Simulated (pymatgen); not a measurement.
# CoAsS: X-ray and neutron lines compared

CoAsS (space group P2₁3, No. 198), a = 5.558 Å (computed by DFT). Both patterns were computed from this one structure by kinematic theory, for Co Kα₁ radiation (1.7890 Å) and neutrons of 2.41 Å (nuclear scattering alone). The axis d doesn’t depend on the wavelength, so lines of the same planes stand at the same place.

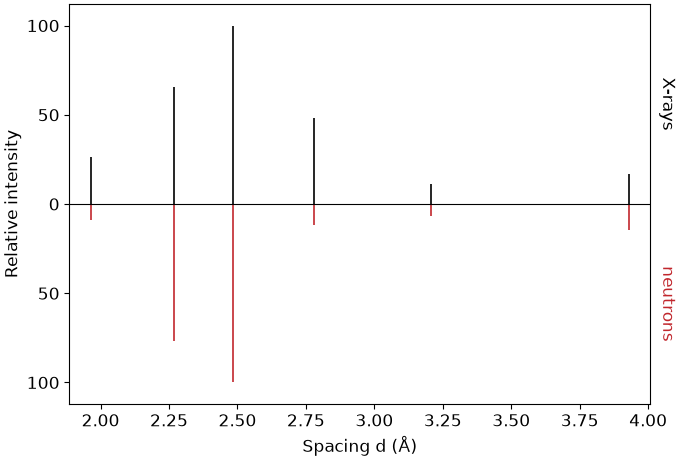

(210), at d = 2.485 Å, is the strongest line with both in the range shown. (200) goes from 48 % with X-rays to 12 % with neutrons. X-rays scatter from electrons, so As with 33 of them outweighs S with 16, and the atoms' scattering falls off towards small d. Neutrons scatter from nuclei, without such a fall-off, and with scattering lengths that have nothing to do with the number of electrons: 6.6 fm for As, 2.5 fm for Co and 2.8 fm for S. Both patterns are scaled to their strongest line in the range shown; lines under about 0.5 % are missing. The run says nothing on whether this crystal structure is the stable one.

What the underlying runs cost (pymatgen, CoAsS), all on 1 thread of Arm Neoverse V1, shared host:

| run | wall time |
| --- | --- |
| X-ray powder pattern | 1.4 s |
| neutron powder pattern | 1.5 s |
